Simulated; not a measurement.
Single-point calculation, with input and output: CH3BF2

- system: CH3BF2
- method: RHF-MP2, frozen core/def2-QZVPP

The geometry comes from this level: PBE0-D4/def2-TZVP.

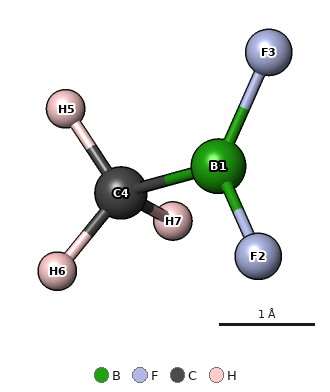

Figure 1. The input geometry (ball-and-stick view, seen at a tilt; atoms are numbered from 1 in the order of the input). Bond lengths as drawn: B–C 1.55 Å, B–F 1.32 Å and C–H 1.09 to 1.10 Å.

**Results in brief**

- outcome: converged
- total energy: −7191.4781 eV
- mean-field energy: −7168.7803 eV
- SCF solution under orbital rotations: stable
- hardware: 4 threads of Arm Neoverse V1, 23 GiB of memory available, shared host
- wall time: 5.5 s (CPU time 20 s)
- peak memory: 1.1 GiB

**The input**
```yaml
crystal:
  periodic: [false, false, false]
  atoms:
    - {symbol: B, position_ang: [-0.684074, -0.235666, -0.318280]}
    - {symbol: F, position_ang: [-0.395491, -0.730414, -1.510812]}
    - {symbol: F, position_ang: [-1.486553, 0.816069, -0.309852]}
    - {symbol: C, position_ang: [-0.139778, -0.869759, 0.992747]}
    - {symbol: H, position_ang: [-0.050713, -0.137672, 1.796181]}
    - {symbol: H, position_ang: [0.817721, -1.369037, 0.840088]}
    - {symbol: H, position_ang: [-0.848176, -1.633883, 1.333444]}
basis:
  gaussian: {orbitals: "def2-QZVPP.json"}
correlation: {method: mp2}
```

Run as:
```bash
dft run in.yaml --threads 4 --pin off --events-out ev --progress --plain --max-ram 9574MiB
```

**What the program printed**
```
Functional definition: HF
  name "HF"
  cite "Fock, Z. Phys. 61, 126 (1930) doi:10.1007/BF01340294"
  parent pbe
  exchange = exact_x
  correlation = 0
1933 factors; integrals over basis functions are off by at most 9.7e-4 eV
mean field evaluation 1: about -7166.0657 eV, gradient 3.8e1 eV
mean field evaluation 2: about -7166.0666 eV, gradient 3.8e1 eV
mean field evaluation 4: about -7168.7514 eV, gradient 3.0e0 eV
mean field evaluation 8: about -7168.7803 eV, gradient 1.8e-4 eV
mean field -7168.78032461 eV, -263.4478177556 hartree, gradient 2.0e-6 eV, S^2 0.000000; 0 other end points of the search recorded, 0 dependent functions left out
4 core orbitals not correlated: weight in the atoms' cores, before any rotation towards them, 1.000 or more for the frozen orbitals, at most 0.000 for the correlated occupied ones
reference -7168.78032461 eV, -263.4478177556 hartree; 12, 12 occupied and 302, 302 virtual orbitals, 1933 factors
second order -22.69774381 eV of doubles, -0.00000000 eV of singles
Total energy: -7191.47806842 eV, -264.2819444556 hartree
```
